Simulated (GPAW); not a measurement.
System: Ti₂P, space group P-62m (No. 189).

Structure:
```yaml
crystal:
  lattice:
    - [6.60497, 0.00000, 0.00000]
    - [-3.30248, 5.72007, 0.00000]
    - [0.00000, 0.00000, 3.50638]
  atoms:
    - { symbol: Ti, position: [0.00000, 0.59164, 0.00000] }
    - { symbol: Ti, position: [0.40836, 0.40836, 0.00000] }
    - { symbol: Ti, position: [0.59164, 0.00000, 0.00000] }
    - { symbol: Ti, position: [0.74603, 0.74603, 0.50000] }
    - { symbol: Ti, position: [0.25397, 0.00000, 0.50000] }
    - { symbol: Ti, position: [0.00000, 0.25397, 0.50000] }
    - { symbol: P, position: [0.33333, 0.66667, 0.50000] }
    - { symbol: P, position: [0.66667, 0.33333, 0.50000] }
    - { symbol: P, position: [0.00000, 0.00000, 0.00000] }
```

Calculation (GPAW 26.7.0): PAW DFT in plane waves, on a grid or in atomic orbitals, no spin polarisation; energies at scaled volumes of the given cell, shape and fractions fixed, counted from the fit's minimum, third-order Birch-Murnaghan fit. Level: LDA.

- k mesh: 3×3×5
- occupations: Fermi–Dirac
- smearing width: 0.05 eV
- potentials: GPAW PAW data sets (gpaw data 1.2.1)
- wave cutoff: 600 eV
- program settings: basis pw

Predict the energy and pressure against volume. The volume takes the values 13.84, 14.13, 14.43, 14.72, 15.01, 15.31, 15.60 Å³/atom.

A third-order Birch–Murnaghan fit gives V0 = 14.06 Å³/atom, B0 = 182 GPa and B′ = 4.3. The energy is 2.06 meV/atom at volume 13.84 Å³/atom and 79.94 meV/atom at 15.60 Å³/atom; the lowest computed point is at volume 14.13 Å³/atom (0.22 meV/atom), and no other minimum shows. The pressure falls from 2.24 GPa at volume 13.84 Å³/atom to −15.83 GPa at 15.60 Å³/atom, and changes sign near 14.01 Å³/atom.

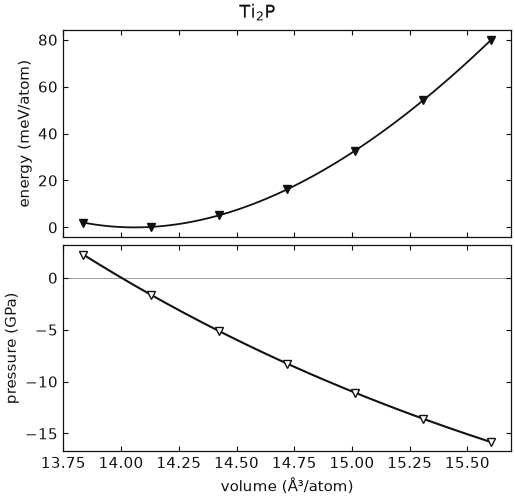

Note: shape and atomic fractions are frozen while scaling, which makes layered, chain and framework solids too stiff.

The LDA equation of state behind this (9 atoms in its input) took 10 min (wall time) on one thread of Arm Neoverse V1. The host was shared with other jobs, which can slow a run.
